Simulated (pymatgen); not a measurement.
# From the angles of a powder pattern to the lattice

A cubic substance gives the powder pattern below with Cu Kα radiation (1.5418 Å). The first six lines stand at 2θ = 14.84°, 24.36°, 28.64°, 29.94°, 34.71° and 37.94°. What is the lattice, and how long is the edge of its cell?

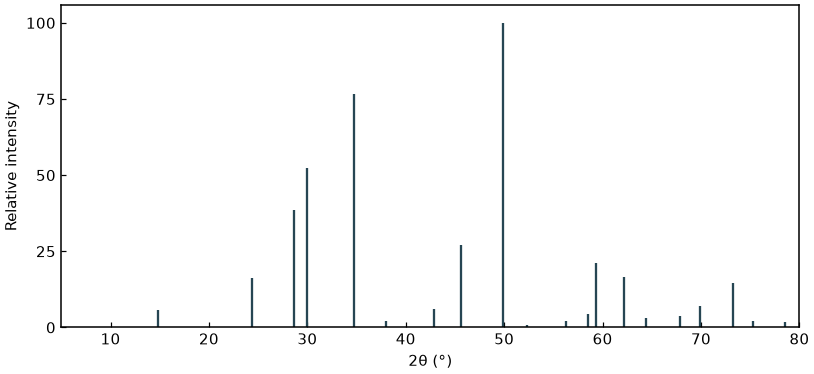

**Answer.**

For a cubic cell sin² θ = λ²(h² + k² + l²)/(4a²), so the values of sin² θ stand to each other as sums of three squares. Divided by the first they become whole only when multiplied by 3:

| 2θ (°) | sin² θ | ratio to the first | × 3 | hkl | a (Å) |
| --- | --- | --- | --- | --- | --- |
| 14.84 | 0.01668 | 1.000 | 3 | 111 | 10.340 |
| 24.36 | 0.04451 | 2.669 | 8 | 220 | 10.335 |
| 28.64 | 0.06118 | 3.668 | 11 | 311 | 10.338 |
| 29.94 | 0.06673 | 4.001 | 12 | 222 | 10.338 |
| 34.71 | 0.08898 | 5.335 | 16 | 400 | 10.338 |
| 37.94 | 0.10567 | 6.336 | 19 | 331 | 10.337 |

The sums 3, 8, 11, 12, 16, 19 belong to indices that are all even or all odd ((111), (220), (311), (222), (400), (331)), which marks a face-centred lattice. Each line then gives a = λ√(h² + k² + l²)/(2 sin θ); the mean is 10.338 Å. The pattern is a simulation for Cr₂CuSe₄, whose cell in it measures 10.337 Å. Lines under 0.5 % of the strongest are left out.

Cost of the run (pymatgen, X-ray powder pattern, Cr2CuSe4): 1.2 s of wall time on 1 thread of Arm Neoverse V2, shared host.
